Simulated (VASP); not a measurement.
# Dynamics of Tl (Thallium) at finite temperature, part 2 of 3

Aim: follow Tl (Thallium) in time and read averages from the run. The start is a cell from a database of measured crystal structures.

VASP 6.6.1; PBEsol; plane waves and PAW (Tl).

So far. Step 2 (Relax the host): The run ended after 5 ionic steps, 0.000 eV below its first step, once forces and stress met EDIFFG = -0.02.

## (3) Molecular dynamics

System of this step: Tl (Thallium). Symmetry: P6_3/mmc, No. 194, hexagonal system. Conventional cell: a = 3.437 Å, b = 3.437 Å, c = 5.549 Å, α = 90.00°, β = 90.00°, γ = 120.00°. Tl has 12 Tl at 3.41 to 3.44 Å nearest.

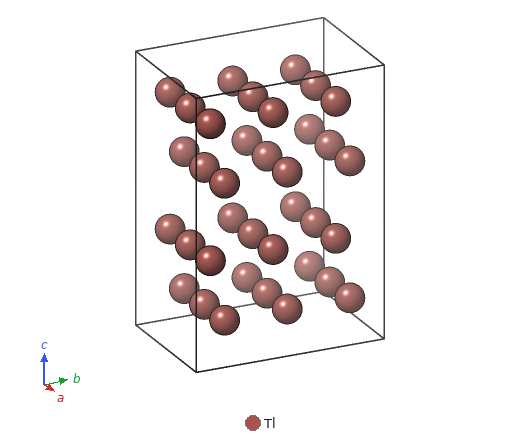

The cell of this step (thallium brown).

Few k-points, a looser threshold and, at fixed cell, a modest cutoff make many steps affordable, at some cost in the accuracy of forces and more in that of pressure. The electronic smearing is set to the highest ionic temperature of the stage, and to no less than 300 K.

Input file INCAR:

```
SYSTEM = Tl
PREC = Normal
ENCUT = 220
EDIFF = 1E-04
NELM = 120
ISMEAR = -1
SIGMA = 0.1379
LREAL = Auto
ALGO = VeryFast
GGA = PS
NBANDS = 80
LWAVE = .FALSE.
LCHARG = .FALSE.
KPAR = 4
LASPH = .TRUE.
IBRION = 0
NSW = 120
POTIM = 2
TEBEG = 1600
TEEND = 1600
ISYM = 0
ISIF = 2
NELMIN = 4
MAXMIX = 40
NBLOCK = 1
RANDOM_SEED = 760712 0 0
NWRITE = 1
MDALGO = 1
ANDERSEN_PROB = 0.1
```

Input file POSCAR:

```
Tl
1.0
   10.3114538703      0.0000000000      0.0000000000
   -5.1557269350      8.9299810017      0.0000000000
    0.0000000000      0.0000000000     11.0974218128
Tl
36
Direct
    0.2222222222      0.1111111111      0.3750000000
    0.2222222222      0.1111111111      0.8750000000
    0.2222222222      0.4444444444      0.3750000000
    0.2222222222      0.4444444444      0.8750000000
    0.2222222222      0.7777777778      0.3750000000
    0.2222222222      0.7777777778      0.8750000000
    0.5555555556      0.1111111111      0.3750000000
    0.5555555556      0.1111111111      0.8750000000
    0.5555555556      0.4444444444      0.3750000000
    0.5555555556      0.4444444444      0.8750000000
    0.5555555556      0.7777777778      0.3750000000
    0.5555555556      0.7777777778      0.8750000000
    0.8888888889      0.1111111111      0.3750000000
    0.8888888889      0.1111111111      0.8750000000
    0.8888888889      0.4444444444      0.3750000000
    0.8888888889      0.4444444444      0.8750000000
    0.8888888889      0.7777777778      0.3750000000
    0.8888888889      0.7777777778      0.8750000000
    0.1111111111      0.2222222222      0.1250000000
    0.1111111111      0.2222222222      0.6250000000
    0.1111111111      0.5555555556      0.1250000000
    0.1111111111      0.5555555556      0.6250000000
    0.1111111111      0.8888888889      0.1250000000
    0.1111111111      0.8888888889      0.6250000000
    0.4444444444      0.2222222222      0.1250000000
    0.4444444444      0.2222222222      0.6250000000
    0.4444444444      0.5555555556      0.1250000000
    0.4444444444      0.5555555556      0.6250000000
    0.4444444444      0.8888888889      0.1250000000
    0.4444444444      0.8888888889      0.6250000000
    0.7777777778      0.2222222222      0.1250000000
    0.7777777778      0.2222222222      0.6250000000
    0.7777777778      0.5555555556      0.1250000000
    0.7777777778      0.5555555556      0.6250000000
    0.7777777778      0.8888888889      0.1250000000
    0.7777777778      0.8888888889      0.6250000000
```

Input file KPOINTS:

```
Automatic mesh
0
Gamma
2 2 2
0 0 0
```

PAW data sets: Tl (PBE family, release 64).

Run with:

```console
> mpirun -np 4 vasp_std
```

The program printed:

```text
[banner, memory and clock lines left out]
running    4 mpi-ranks, on    1 nodes
 distrk:  each k-point on    1 cores,    4 groups
 distr:  one band on    1 cores,    1 groups

 POSCAR found type information on POSCAR Tl
 POSCAR found :  1 types and      36 ions
 [... a notice as in an earlier step ...]

 LDA part: xc-table for (Slater+PW92), standard interpolation
 POSCAR, INCAR and KPOINTS ok, starting setup
 FFT: planning ... GRIDC
 FFT: planning ... GRID_SOFT
 FFT: planning ... GRID
 WAVECAR not read
 prediction of wavefunctions initialized - no I/O
 entering main loop
       N       E                     dE             d eps       ncg     rms          rms(c)
RMM:   1     0.478746973380E+03    0.47875E+03   -0.11987E+04   640   0.406E+02
RMM:   2     0.691558839099E+02   -0.40959E+03   -0.39114E+03   640   0.111E+02
RMM:   3    -0.328755635505E+02   -0.10203E+03   -0.99525E+02   640   0.587E+01
RMM:   4    -0.719470564666E+02   -0.39071E+02   -0.32398E+02   640   0.391E+01
RMM:   5    -0.870120859913E+02   -0.15065E+02   -0.10971E+02   640   0.197E+01
RMM:   6    -0.923344620194E+02   -0.53224E+01   -0.42841E+01   640   0.137E+01
RMM:   7    -0.943282635142E+02   -0.19938E+01   -0.18382E+01   640   0.773E+00
RMM:   8    -0.952559763367E+02   -0.92771E+00   -0.82550E+00   640   0.565E+00
RMM:   9    -0.960077375707E+02   -0.75176E+00   -0.72298E+00  1576   0.337E+00
RMM:  10    -0.960784444174E+02   -0.70707E-01   -0.64240E-01  1638   0.116E+00
RMM:  11    -0.960838865847E+02   -0.54422E-02   -0.53854E-02  1545   0.323E-01
RMM:  12    -0.960847002563E+02   -0.81367E-03   -0.90117E-03  1390   0.108E-01    0.260E+00
RMM:  13    -0.956863188346E+02    0.39838E+00   -0.69649E-02  1289   0.555E-01    0.160E+00
RMM:  14    -0.954460264031E+02    0.24029E+00   -0.28099E-01  1511   0.109E+00    0.166E-01
RMM:  15    -0.954477187899E+02   -0.16924E-02   -0.11183E-02  1447   0.319E-01    0.167E-01
RMM:  16    -0.954477463045E+02   -0.27515E-04   -0.25458E-03  1491   0.135E-01    0.232E-01
RMM:  17    -0.954499939075E+02   -0.22476E-02   -0.95984E-04  1289   0.103E-01    0.963E-02
RMM:  18    -0.954499468745E+02    0.47033E-04   -0.21139E-04   872   0.445E-02
      1 T=  1600. E= -.88211341E+02 F= -.95449947E+02 E0= -.94906855E+02  EK= 0.72386E+01 SP= 0.00E+00 SK= 0.00E+00
 bond charge predicted
       N       E                     dE             d eps       ncg     rms          rms(c)
RMM:   1    -0.954421117497E+02    0.78822E-02   -0.24603E-01  1280   0.115E+00    0.134E-01
RMM:   2    -0.954463741237E+02   -0.42624E-02   -0.52607E-02  1292   0.428E-01    0.347E-02
RMM:   3    -0.954478144454E+02   -0.14403E-02   -0.14892E-02  1748   0.218E-01    0.314E-02
RMM:   4    -0.954477241535E+02    0.90292E-04   -0.51263E-04  1174   0.591E-02
      2 T=  1502. E= -.88654255E+02 F= -.95447724E+02 E0= -.94904660E+02  EK= 0.67935E+01 SP= 0.00E+00 SK= 0.00E+00
[... from here on, the cycles between the ionic steps are left out ...]
      3 T=  1617. E= -.88124098E+02 F= -.95441453E+02 E0= -.94898502E+02  EK= 0.73174E+01 SP= 0.00E+00 SK= 0.00E+00
      5 T=  1733. E= -.87575112E+02 F= -.95415613E+02 E0= -.94873210E+02  EK= 0.78405E+01 SP= 0.00E+00 SK= 0.00E+00
      7 T=  1719. E= -.87596353E+02 F= -.95371314E+02 E0= -.94829695E+02  EK= 0.77750E+01 SP= 0.00E+00 SK= 0.00E+00
      9 T=  1680. E= -.87715649E+02 F= -.95315990E+02 E0= -.94775354E+02  EK= 0.76003E+01 SP= 0.00E+00 SK= 0.00E+00
     11 T=  1498. E= -.88477992E+02 F= -.95256166E+02 E0= -.94716589E+02  EK= 0.67782E+01 SP= 0.00E+00 SK= 0.00E+00
     13 T=  1380. E= -.88948814E+02 F= -.95192511E+02 E0= -.94653637E+02  EK= 0.62437E+01 SP= 0.00E+00 SK= 0.00E+00
     15 T=  1424. E= -.88684788E+02 F= -.95128314E+02 E0= -.94589885E+02  EK= 0.64435E+01 SP= 0.00E+00 SK= 0.00E+00
     17 T=  1384. E= -.88789238E+02 F= -.95050909E+02 E0= -.94513555E+02  EK= 0.62617E+01 SP= 0.00E+00 SK= 0.00E+00
     19 T=  1296. E= -.89137004E+02 F= -.95002438E+02 E0= -.94466202E+02  EK= 0.58654E+01 SP= 0.00E+00 SK= 0.00E+00
     21 T=  1349. E= -.88856719E+02 F= -.94959527E+02 E0= -.94424687E+02  EK= 0.61028E+01 SP= 0.00E+00 SK= 0.00E+00
     23 T=  1557. E= -.87873084E+02 F= -.94917949E+02 E0= -.94385885E+02  EK= 0.70449E+01 SP= 0.00E+00 SK= 0.00E+00
     25 T=  1614. E= -.87558672E+02 F= -.94858589E+02 E0= -.94330284E+02  EK= 0.72999E+01 SP= 0.00E+00 SK= 0.00E+00
     27 T=  1667. E= -.87238002E+02 F= -.94777873E+02 E0= -.94253366E+02  EK= 0.75399E+01 SP= 0.00E+00 SK= 0.00E+00
     29 T=  1740. E= -.86808812E+02 F= -.94682471E+02 E0= -.94161233E+02  EK= 0.78737E+01 SP= 0.00E+00 SK= 0.00E+00
     31 T=  1855. E= -.86197035E+02 F= -.94590194E+02 E0= -.94071747E+02  EK= 0.83932E+01 SP= 0.00E+00 SK= 0.00E+00
     33 T=  1803. E= -.86323923E+02 F= -.94480306E+02 E0= -.93964638E+02  EK= 0.81564E+01 SP= 0.00E+00 SK= 0.00E+00
     35 T=  1790. E= -.86277642E+02 F= -.94376118E+02 E0= -.93862623E+02  EK= 0.80985E+01 SP= 0.00E+00 SK= 0.00E+00
     37 T=  1606. E= -.87009191E+02 F= -.94275912E+02 E0= -.93764225E+02  EK= 0.72667E+01 SP= 0.00E+00 SK= 0.00E+00
     39 T=  1504. E= -.87348489E+02 F= -.94152867E+02 E0= -.93642978E+02  EK= 0.68044E+01 SP= 0.00E+00 SK= 0.00E+00
     41 T=  1336. E= -.87983078E+02 F= -.94027189E+02 E0= -.93518985E+02  EK= 0.60441E+01 SP= 0.00E+00 SK= 0.00E+00
     43 T=  1254. E= -.88261705E+02 F= -.93933752E+02 E0= -.93427136E+02  EK= 0.56720E+01 SP= 0.00E+00 SK= 0.00E+00
     45 T=  1207. E= -.88400781E+02 F= -.93860237E+02 E0= -.93354235E+02  EK= 0.54595E+01 SP= 0.00E+00 SK= 0.00E+00
     47 T=  1242. E= -.88188994E+02 F= -.93809383E+02 E0= -.93303691E+02  EK= 0.56204E+01 SP= 0.00E+00 SK= 0.00E+00
     49 T=  1183. E= -.88423902E+02 F= -.93774225E+02 E0= -.93268430E+02  EK= 0.53503E+01 SP= 0.00E+00 SK= 0.00E+00
     51 T=  1226. E= -.88195520E+02 F= -.93740823E+02 E0= -.93235645E+02  EK= 0.55453E+01 SP= 0.00E+00 SK= 0.00E+00
     53 T=  1205. E= -.88255031E+02 F= -.93705421E+02 E0= -.93201036E+02  EK= 0.54504E+01 SP= 0.00E+00 SK= 0.00E+00
     55 T=  1302. E= -.87771370E+02 F= -.93660329E+02 E0= -.93156805E+02  EK= 0.58890E+01 SP= 0.00E+00 SK= 0.00E+00
     57 T=  1131. E= -.88485276E+02 F= -.93600311E+02 E0= -.93096794E+02  EK= 0.51150E+01 SP= 0.00E+00 SK= 0.00E+00
     59 T=  1453. E= -.86931956E+02 F= -.93503550E+02 E0= -.93000053E+02  EK= 0.65716E+01 SP= 0.00E+00 SK= 0.00E+00
     61 T=  1546. E= -.86429599E+02 F= -.93423504E+02 E0= -.92920191E+02  EK= 0.69939E+01 SP= 0.00E+00 SK= 0.00E+00
     63 T=  1589. E= -.86191839E+02 F= -.93379291E+02 E0= -.92877080E+02  EK= 0.71875E+01 SP= 0.00E+00 SK= 0.00E+00
     65 T=  1380. E= -.87081191E+02 F= -.93324591E+02 E0= -.92823299E+02  EK= 0.62434E+01 SP= 0.00E+00 SK= 0.00E+00
     67 T=  1377. E= -.87081048E+02 F= -.93310921E+02 E0= -.92809777E+02  EK= 0.62299E+01 SP= 0.00E+00 SK= 0.00E+00
     69 T=  1560. E= -.86261722E+02 F= -.93317170E+02 E0= -.92816496E+02  EK= 0.70554E+01 SP= 0.00E+00 SK= 0.00E+00
     71 T=  1571. E= -.86206789E+02 F= -.93316250E+02 E0= -.92815462E+02  EK= 0.71095E+01 SP= 0.00E+00 SK= 0.00E+00
     73 T=  1506. E= -.86525054E+02 F= -.93338189E+02 E0= -.92837102E+02  EK= 0.68131E+01 SP= 0.00E+00 SK= 0.00E+00
     75 T=  1603. E= -.86115779E+02 F= -.93367722E+02 E0= -.92866721E+02  EK= 0.72519E+01 SP= 0.00E+00 SK= 0.00E+00
     77 T=  1434. E= -.86883537E+02 F= -.93371304E+02 E0= -.92870697E+02  EK= 0.64878E+01 SP= 0.00E+00 SK= 0.00E+00
     79 T=  1551. E= -.86345785E+02 F= -.93360496E+02 E0= -.92859360E+02  EK= 0.70147E+01 SP= 0.00E+00 SK= 0.00E+00
     81 T=  1305. E= -.87448115E+02 F= -.93351916E+02 E0= -.92850538E+02  EK= 0.59038E+01 SP= 0.00E+00 SK= 0.00E+00
     83 T=  1109. E= -.88308262E+02 F= -.93325893E+02 E0= -.92824487E+02  EK= 0.50176E+01 SP= 0.00E+00 SK= 0.00E+00
     85 T=  1300. E= -.87423281E+02 F= -.93304355E+02 E0= -.92802220E+02  EK= 0.58811E+01 SP= 0.00E+00 SK= 0.00E+00
     87 T=  1252. E= -.87637257E+02 F= -.93302090E+02 E0= -.92797655E+02  EK= 0.56648E+01 SP= 0.00E+00 SK= 0.00E+00
     89 T=  1301. E= -.87399510E+02 F= -.93283249E+02 E0= -.92776824E+02  EK= 0.58837E+01 SP= 0.00E+00 SK= 0.00E+00
     91 T=  1357. E= -.87111440E+02 F= -.93251053E+02 E0= -.92742588E+02  EK= 0.61396E+01 SP= 0.00E+00 SK= 0.00E+00
     93 T=  1231. E= -.87637604E+02 F= -.93205234E+02 E0= -.92694788E+02  EK= 0.55676E+01 SP= 0.00E+00 SK= 0.00E+00
     95 T=  1267. E= -.87399793E+02 F= -.93131056E+02 E0= -.92619111E+02  EK= 0.57313E+01 SP= 0.00E+00 SK= 0.00E+00
     97 T=  1198. E= -.87638308E+02 F= -.93058317E+02 E0= -.92544013E+02  EK= 0.54200E+01 SP= 0.00E+00 SK= 0.00E+00
     99 T=  1061. E= -.88176892E+02 F= -.92978489E+02 E0= -.92462452E+02  EK= 0.48016E+01 SP= 0.00E+00 SK= 0.00E+00
    101 T=  1072. E= -.88043322E+02 F= -.92894810E+02 E0= -.92378146E+02  EK= 0.48515E+01 SP= 0.00E+00 SK= 0.00E+00
    103 T=  1218. E= -.87335269E+02 F= -.92844899E+02 E0= -.92326625E+02  EK= 0.55096E+01 SP= 0.00E+00 SK= 0.00E+00
    105 T=  1507. E= -.85964019E+02 F= -.92782699E+02 E0= -.92262542E+02  EK= 0.68187E+01 SP= 0.00E+00 SK= 0.00E+00
    107 T=  1499. E= -.85918641E+02 F= -.92701594E+02 E0= -.92179421E+02  EK= 0.67830E+01 SP= 0.00E+00 SK= 0.00E+00
    109 T=  1168. E= -.87350102E+02 F= -.92635674E+02 E0= -.92111548E+02  EK= 0.52856E+01 SP= 0.00E+00 SK= 0.00E+00
    111 T=  1609. E= -.85267089E+02 F= -.92545260E+02 E0= -.92020302E+02  EK= 0.72782E+01 SP= 0.00E+00 SK= 0.00E+00
    113 T=  1610. E= -.85165759E+02 F= -.92449439E+02 E0= -.91923898E+02  EK= 0.72837E+01 SP= 0.00E+00 SK= 0.00E+00
    115 T=  1512. E= -.85495938E+02 F= -.92337838E+02 E0= -.91812942E+02  EK= 0.68419E+01 SP= 0.00E+00 SK= 0.00E+00
    117 T=  1677. E= -.84629152E+02 F= -.92216533E+02 E0= -.91693032E+02  EK= 0.75874E+01 SP= 0.00E+00 SK= 0.00E+00
    119 T=  1618. E= -.84802641E+02 F= -.92121851E+02 E0= -.91599844E+02  EK= 0.73192E+01 SP= 0.00E+00 SK= 0.00E+00
 bond charge predicted
 prediction of wavefunctions
       N       E                     dE             d eps       ncg     rms          rms(c)
RMM:   1    -0.920770774579E+02    0.44777E-01   -0.22292E-02  1280   0.350E-01    0.368E-02
RMM:   2    -0.920774701564E+02   -0.39270E-03   -0.47677E-03  1286   0.128E-01    0.141E-02
RMM:   3    -0.920775654348E+02   -0.95278E-04   -0.11574E-03  1383   0.642E-02    0.901E-03
RMM:   4    -0.920775635116E+02    0.19231E-05   -0.92320E-05   781   0.240E-02
    120 T=  1517. E= -.85212768E+02 F= -.92077564E+02 E0= -.91556505E+02  EK= 0.68648E+01 SP= 0.00E+00 SK= 0.00E+00
 bond charge predicted
 prediction of wavefunctions
 wavefunctions rotated
```

Elapsed: 26 min, on 4 MPI ranks of Intel Xeon Platinum 8559C (Emerald Rapids), shared host; peak memory 2.1 GiB; 1.7 h of CPU time.

Parts of OUTCAR (step 3):

```text
 Found      8 irreducible k-points:

   k-points           NKPTS =      8   k-points in BZ     NKDIM =      8   number of bands    NBANDS=     80

   dimension x,y,z NGX =    40 NGY =   40 NGZ =   40
   dimension x,y,z NGXF=    80 NGYF=   80 NGZF=   80

   ENCUT  =  220.0 eV  16.17 Ry    4.02 a.u.  12.47 12.47 13.42*2*pi/ulx,y,z

   NELECT =     108.0000    total number of electrons

 E-fermi :   4.4878

 k-point     1 :       0.0000    0.0000    0.0000
  band No.  band energies     occupation
    ...
     54       4.3880      1.34701
     55       4.4533      1.12439
     56       4.4911      0.98806
     57       4.5927      0.63723
     58       4.6372      0.50586
     59       4.7499      0.26005
     60       4.8115      0.17464
     61       4.9494      0.06799
     62       4.9838      0.05336
     63       5.0074      0.04517
    ...

 k-point     2 :       0.5000    0.0000    0.0000
  band No.  band energies     occupation
    ...
     51       3.7773      1.98850
     52       3.8574      1.97953
     53       3.9244      1.96693
     54       4.0310      1.92975
     55       4.1772      1.80969
     56       4.8855      0.10592
     57       5.1363      0.01799
     58       5.2087      0.01068
     59       5.3079      0.00521
     60       5.4423      0.00197
    ...

  Total       11.2184967     10.0512366     20.3285634      0.6834751     -0.6502301      1.5195366
  in kB       17.5894685     15.7593227     31.8731318      1.0716199     -1.0194951      2.3824797
  external PRESSURE =      21.7406410 kB  Pullay stress =       0.0000000 kB

  energy-cutoff  :      220.00
  volume of cell :     1021.86
      direct lattice vectors                 reciprocal lattice vectors
    10.311453870  0.000000000  0.000000000     0.096979535  0.055991161  0.000000000
    -5.155726935  8.929981002  0.000000000     0.000000000  0.111982321  0.000000000
     0.000000000  0.000000000 11.097421813     0.000000000  0.000000000  0.090111020

 POSITION                                       TOTAL-FORCE (eV/Angst)
 -----------------------------------------------------------------------------------
      1.72409      1.29682      4.29903         0.130149     -0.456599      0.123769
      1.61603      1.08280      9.71854         0.294390     -0.344604      0.033222
     -0.01222      3.98152      4.23474        -0.297889      0.196101     -0.099367
     -0.00858      3.85366      9.95860         0.571226      0.302551     -0.638077
     -1.63911      7.13562      4.15863        -0.349695     -0.039918     -0.246147
     -1.88705      6.81731      9.63259         0.020021      0.280843      0.111818
      5.08688      1.09589      3.97108         0.208207      0.025364      0.687687
      4.90747      1.55343      9.67546         0.542689     -1.249308      1.451175
      3.21401      4.27270      3.98041         0.443718     -0.047514      0.431564
      3.54581      4.10782      9.73513        -0.395393      0.392670      0.096275
      1.58138      7.17166      4.01963        -0.074326     -0.392593      0.343690
      1.81690      6.93737      9.55650        -0.876810     -0.214203      0.078759
      8.79681      0.47153      4.01666        -0.012409      0.722988     -0.089964
      8.73303      0.78887      9.75826        -0.183138      0.282286      0.151131
      6.86241      3.94887      3.96770         0.230403      0.035429      0.450374
      7.30692      3.64691      9.67640        -0.389368      0.292363     -0.182736
      5.24485      6.86641      4.65729        -0.547829     -0.130582     -2.099052
      5.02277      6.76841      9.65706         0.622580      0.100370      0.213339
     -0.02730      1.97731      1.41627        -0.334613     -0.248623      0.302247
      0.24618      1.86795      6.89299        -0.386955      0.363753      0.251502
     -1.67851      4.91365      1.28317         0.051015      0.249504      0.506019
     -1.69235      5.17081      6.77592         0.313904     -0.796590      0.095294
     -3.44826      7.82005      1.39350        -0.179694      0.070197      0.037618
     -3.75104      7.75136      6.91084         1.324407      1.604356      1.168070
      3.17289      1.84873      1.66959         0.206402      0.042227     -0.728651
      3.79500      2.09547      7.15552        -1.275272      0.065404     -1.392625
      1.92442      4.86590      1.28118        -0.607635     -0.005374     -0.154576
      2.06738      4.92858      6.87527        -0.172427     -0.054459      0.057413
     -0.05438      7.92751      1.35508        -0.184480      0.060059     -0.521183
     -0.09333      7.70019      6.97890         0.299708      0.567954      0.077112
      6.56550      2.23685      1.40708         0.255769     -0.569027     -0.360296
      6.68065      1.91496      7.06619         1.097617     -0.206729     -0.656778
      5.13326      5.05992      1.47582         0.161704      0.192053     -0.106702
      5.56218      5.06233      6.87122        -0.632770     -1.675568      0.744506
      3.12067      7.74514      1.16750         0.460031      0.413688      0.284390
      3.36773      8.05534      7.10382        -0.331778      0.173211     -0.418772
 -----------------------------------------------------------------------------------
    total drift:                                0.001460      0.001681      0.002047

  FREE ENERGIE OF THE ION-ELECTRON SYSTEM (eV)
  ---------------------------------------------------
  free  energy   TOTEN  =       -92.0775635116 eV

  energy  without entropy=      -91.0354459477  energy(sigma->0) =      -91.55650473

[... 7 further parts left out ...]
```

[end of part 2 of 3]

[Lines on the potential files, build, host, timing and source positions are cut from VASP's logs without a mark.]

[Logs are printed without paths, hosts, clocks, repeated set-up lines and the standing remarks that a program may print on its own settings, such as how far it seeks lower states.]

[Hosts, paths, dates, database ids (printed as entryN), source tags and the programs' standing remarks are cut or masked in the printed files.]

[Runs that stopped without an error message from VASP are left out.]
